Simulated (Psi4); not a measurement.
# HNC (SMILES [C-]#[NH+]) at PBE/aug-cc-pVTZ

What is the vertical electron affinity of HNC at PBE/aug-cc-pVTZ? 

The calculation is run with Psi4 1.11.

3 further runs of the same task are left out: 1 that didn't finish, 2 set aside as unsound or not needed. Runs told in other sessions of the task aren't counted.

**What was measured.**

From NIST CCCBDB, for the gas: dipole moment 3.05 D.

How close the calculation comes is told below.

**1. Starting point**

HNC has 3 atoms, charge 0, and is taken as a singlet. As SMILES, `[C-]#[NH+]`. The coordinates come from a PBE0-D4/def2-TZVP relaxation.

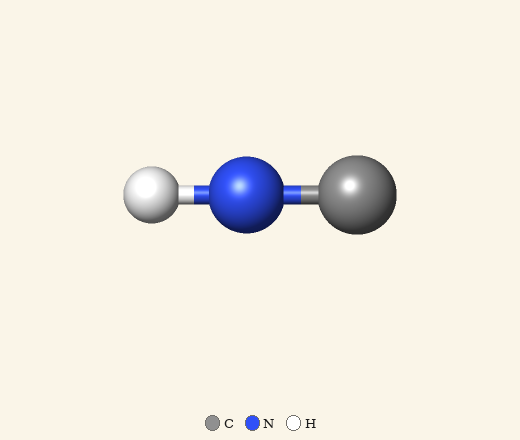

The structure, seen from a chosen angle (carbon grey, nitrogen blue, hydrogen white).

**2. The energy at PBE/aug-cc-pVTZ**

The input, job.py:

```python
import psi4

psi4.set_memory(2200000000)
psi4.set_num_threads(1)
psi4.core.set_output_file('chn.out', False)

mol = psi4.geometry("""
0 1
C     -0.623470     0.883520    -0.241540
N      0.031410    -0.044070     0.012200
H      0.592060    -0.839450     0.229340
units angstrom
symmetry c1
""")

psi4.set_options({
    'basis': 'aug-cc-pVTZ',
    'puream': True,
    'e_convergence': 1e-09,
    'd_convergence': 1e-08,
    'scf_type': 'pk',
    'dft_radial_points': 99,
    'dft_spherical_points': 590,
})

result, w = psi4.energy("PBE", return_wfn=True)
psi4.oeprop(w, "DIPOLE", "MAYER_INDICES", "QUADRUPOLE")
print(f'PBE energy: {result:.10f} Eh')
```

The run is started by

```console
$ python job.py
```

chn.out:

```text
=> Loading Basis Set <=

    Name: AUG-CC-PVTZ
    Role: ORBITAL
    Keyword: BASIS

         ---------------------------------------------------------
                                   SCF
                              RKS Reference
                        1 Threads,   2098 MiB Core
         ---------------------------------------------------------

  ==> Geometry <==

    Molecular point group: c1
    Full point group: Cs

    Geometry (in Angstrom), charge = 0, multiplicity = 1:

       Center              X                  Y                   Z               Mass
    ------------   -----------------  -----------------  -----------------  -----------------
         C           -0.411262565635     0.546283626484    -0.000000000000    12.000000000000
         N            0.288549377371    -0.383199162236     0.000000000000    14.003074004430
         H            0.887626794088    -1.180202170561     0.000000000000     1.007825032230

  Running in c1 symmetry.

  Rotational constants: A = 35035000.70021  B =      1.52824  C =      1.52824 [cm^-1]
  Rotational constants: A = 1050322897594.77100  B =  45815.61654  C =  45815.61454 [MHz]
  Nuclear repulsion =   24.287414571477516

  Charge       = 0
  Multiplicity = 1
  Electrons    = 14
  Nalpha       = 7
  Nbeta        = 7

  ==> Algorithm <==

  SCF Algorithm Type is PK.
  DIIS enabled.
  MOM disabled.
  Fractional occupation disabled.
  Guess Type is SAD.
  Energy threshold   = 1.00e-09
  Density threshold  = 1.00e-08
  Integral threshold = 1.00e-12

  ==> Primary Basis <==

  Basis Set: AUG-CC-PVTZ
    Blend: AUG-CC-PVTZ
    Number of shells: 37
    Number of basis functions: 115
    Number of Cartesian functions: 135
    Spherical Harmonics?: true
    Max angular momentum: 3

  ==> DFT Potential <==

   => LibXC <=

    Version 7.1.2

   => Composite Functional: PBE <=

    PBE GGA Exchange-Correlation Functional

    Deriv               =              1
    GGA                 =           TRUE
    Meta                =          FALSE

    Exchange Hybrid     =          FALSE
    MP2 Hybrid          =          FALSE

   => Exchange Functionals <=

    1.0000     XC_GGA_X_PBE

   => Correlation Functionals <=

    1.0000     XC_GGA_C_PBE

   => LibXC Density Thresholds  <==

    XC_GGA_C_PBE:  1.00E-12
    XC_GGA_X_PBE:  1.00E-15

   => Molecular Quadrature <=

    Radial Scheme          =       TREUTLER
    Pruning Scheme         =           NONE
    Nuclear Scheme         =       TREUTLER

    Blocking Scheme        =         OCTREE
    BS radius alpha        =              1
    Pruning alpha          =              1
    Radial Points          =             99
    Spherical Points       =            590
    Total Points           =         171402
    Total Blocks           =           1331
    Max Points             =            256
    Max Functions          =            115
    Weights Tolerance      =       1.00E-15

  ==> Integral Setup <==

  Using in-core PK algorithm.
   Calculation information:
      Number of atoms:                   3
      Number of AO shells:              37
      Number of primitives:             71
      Number of atomic orbitals:       135
      Number of basis functions:       115

      Integral cutoff                 1.00e-12
      Number of threads:                 1

  Performing in-core PK
  Using 44495570 doubles for integral storage.
  We computed 247456 shell quartets total.
  Whereas there are 247456 unique shell quartets.

  ==> DiskJK: Disk-Based J/K Matrices <==

    J tasked:                  Yes
    K tasked:                   No
    wK tasked:                  No
    Memory [MiB]:             1334
    Schwarz Cutoff:          1E-12

  Cached 33.4% of DFT collocation blocks in 0.184 [GiB].

  Minimum eigenvalue in the overlap matrix is 1.0599188832E-04.
  Reciprocal condition number of the overlap matrix is 1.5495264466E-05.
    Using symmetric orthogonalization.

  ==> Pre-Iterations <==

  SCF Guess: Superposition of Atomic Densities via on-the-fly atomic UHF (no occupation information).

   -------------------------
    Irrep   Nso     Nmo
   -------------------------
     A        115     115
   -------------------------
    Total     115     115
   -------------------------

  ==> Iterations <==

                        Total Energy        Delta E     RMS |[F,P]|

   @RKS iter SAD:   -92.83354246148056   -9.28335e+01   0.00000e+00
   @RKS iter   1:   -93.09768009656020   -2.64138e-01   6.38733e-03 DIIS/ADIIS
   @RKS iter   2:   -92.73792768023685    3.59752e-01   9.47880e-03 DIIS/ADIIS
   @RKS iter   3:   -93.25804854431379   -5.20121e-01   3.12616e-03 DIIS/ADIIS
   @RKS iter   4:   -93.31669871280967   -5.86502e-02   8.52488e-04 DIIS/ADIIS
   @RKS iter   5:   -93.32151016175558   -4.81145e-03   6.84295e-05 DIIS
   @RKS iter   6:   -93.32154064283755   -3.04811e-05   7.69404e-06 DIIS
   @RKS iter   7:   -93.32154096429252   -3.21455e-07   1.51294e-06 DIIS
   @RKS iter   8:   -93.32154097828229   -1.39898e-08   1.14336e-07 DIIS
   @RKS iter   9:   -93.32154097837521   -9.29248e-11   1.33825e-08 DIIS
   @RKS iter  10:   -93.32154097837643   -1.22213e-12   5.01615e-09 DIIS
  Energy and wave function converged.

  ==> Post-Iterations <==

   Electrons on quadrature grid:
      Ntotal   =   14.0000000724 ; deviation = 7.238e-08

    Orbital Energies [Eh]
    ---------------------

    Doubly Occupied:

       1A    -14.033271     2A     -9.940552     3A     -0.877450
       4A     -0.617212     5A     -0.349060     6A     -0.349060
       7A     -0.278541

    Virtual:

       8A     -0.032960     9A     -0.032960    10A     -0.024197
      11A      0.033606    12A      0.045476    13A      0.045476
      14A      0.061288    15A      0.071541    16A      0.102647
      17A      0.102647    18A      0.164131    19A      0.206712
      20A      0.206712    21A      0.210352    22A      0.231496
      23A      0.231496    24A      0.273501    25A      0.326617
      26A      0.330618    27A      0.330618    28A      0.345125
      29A      0.345126    30A      0.399735    31A      0.400451
      32A      0.400451    33A      0.455239    34A      0.543468
      35A      0.583303    36A      0.583303    37A      0.730976
      38A      0.756867    39A      0.756867    40A      0.763315
      41A      0.763315    42A      0.815452    43A      0.864820
      44A      0.864820    45A      0.883024    46A      0.883024
      47A      0.914462    48A      0.914462    49A      0.957991
      50A      1.049646    51A      1.049647    52A      1.058995
      53A      1.095148    54A      1.095148    55A      1.125331
      56A      1.125331    57A      1.154965    58A      1.232165
      59A      1.379580    60A      1.379580    61A      1.477119
      62A      1.477119    63A      1.489733    64A      1.489733
      65A      1.757334    66A      1.841756    67A      1.841756
      68A      1.896813    69A      1.896813    70A      1.899852
      71A      2.034020    72A      2.034021    73A      2.143736
      74A      2.469128    75A      2.469128    76A      2.522729
      77A      2.981762    78A      3.033574    79A      3.033574
      80A      3.103203    81A      3.103203    82A      3.230843
      83A      3.230843    84A      3.349753    85A      3.358853
      86A      3.358853    87A      3.388439    88A      3.388439
      89A      3.447078    90A      3.706119    91A      3.772245
      92A      3.772245    93A      3.860588    94A      3.860588
      95A      4.257127    96A      4.257127    97A      4.423087
      98A      4.449343    99A      4.449343   100A      4.601288
     101A      4.601289   102A      4.650149   103A      4.650149
     104A      4.776679   105A      4.921411   106A      4.921411
     107A      5.262918   108A      5.262932   109A      5.325582
     110A      6.211042   111A      6.305737   112A      6.305738
     113A      7.704231   114A     12.204732   115A     16.382697

    Final Occupation by Irrep:
              A
    DOCC [     7 ]
    NA   [     7 ]
    NB   [     7 ]

  @RKS Final Energy:   -93.32154097837643

   => Energetics <=

    Nuclear Repulsion Energy =             24.2874145714775160
    One-Electron Energy =                -173.3944607295882747
    Two-Electron Energy =                  68.2649772333128624
    DFT Exchange-Correlation Energy =     -12.4794720535785348
    Empirical Dispersion Energy =           0.0000000000000000
    VV10 Nonlocal Energy =                  0.0000000000000000
    Total Energy =                        -93.3215409783764329

Computation Completed

Properties will be evaluated at   0.000000,   0.000000,   0.000000 [a0]

Properties computed using the SCF density matrix

 Multipole Moments:

 ------------------------------------------------------------------------------------
     Multipole            Electronic (a.u.)      Nuclear  (a.u.)        Total (a.u.)
 ------------------------------------------------------------------------------------

 L = 1.  Multiply by 2.5417464519 to convert [e a0] to [Debye]
 Dipole X            :         -0.0929607            0.8312849            0.7383242
 Dipole Y            :          0.1236664           -1.1052905           -0.9816241
 Dipole Z            :          0.0000000            0.0000000            0.0000000
 Magnitude           :                                                    1.2282950

 ------------------------------------------------------------------------------------

	total time  =          8 seconds =       0.13 minutes

Properties will be evaluated at   0.000000,   0.000000,   0.000000 [a0]
OEProp: No title given, name of density matrix used for the following properties is 'SCF density'

 Multipole Moments:

 ------------------------------------------------------------------------------------
     Multipole            Electronic (a.u.)      Nuclear  (a.u.)        Total (a.u.)
 ------------------------------------------------------------------------------------

 L = 1.  Multiply by 2.5417464519 to convert [e a0] to [Debye]
 Dipole X            :         -0.0929607            0.8312849            0.7383242
 Dipole Y            :          0.1236664           -1.1052905           -0.9816241
 Dipole Z            :          0.0000000            0.0000000            0.0000000
 Magnitude           :                                                    1.2282950

 L = 2.  Multiply by 1.3450342976 to convert [e a0^2] to [Debye ang]
 Quadrupole XX       :        -17.0491429            8.5188748           -8.5302680
 Quadrupole XY       :         10.6631642          -11.3187695           -0.6556052
 Quadrupole XZ       :          0.0000000            0.0000000            0.0000000
 Quadrupole YY       :        -23.1888024           15.0389080           -8.1498944
 Quadrupole YZ       :         -0.0000000           -0.0000000           -0.0000000
 Quadrupole ZZ       :         -9.0227146            0.0000000           -9.0227146
 Traceless XX        :         -0.6289229            0.6662806            0.0373576
 Traceless YY        :         -6.7685825            7.1863137            0.4177312
 Traceless ZZ        :          7.3975054           -7.8525943           -0.4550889

 ------------------------------------------------------------------------------------

  Mayer Bond Indices:

  Irrep: 1 Size: 3 x 3

                 1                   2                   3

    1     0.00000000000000     2.68759342280939     0.08074429490299
    2     2.68759342280939     0.00000000000000     0.98769553214771
    3     0.08074429490299     0.98769553214771     0.00000000000000

  Atomic Valences:

 #  #
 Irrep: 1
      1:    2.768337717712380
      2:    3.675288954957107
      3:    1.068439827050701
```

Standard output:

```text
PBE energy: -93.3215409784 Eh
```

Run time: 8.7 s. Hardware: 1 thread of Intel Xeon 6975P-C (Granite Rapids), shared host; peak memory 0.74 GiB.

[end of part 1 of 2]
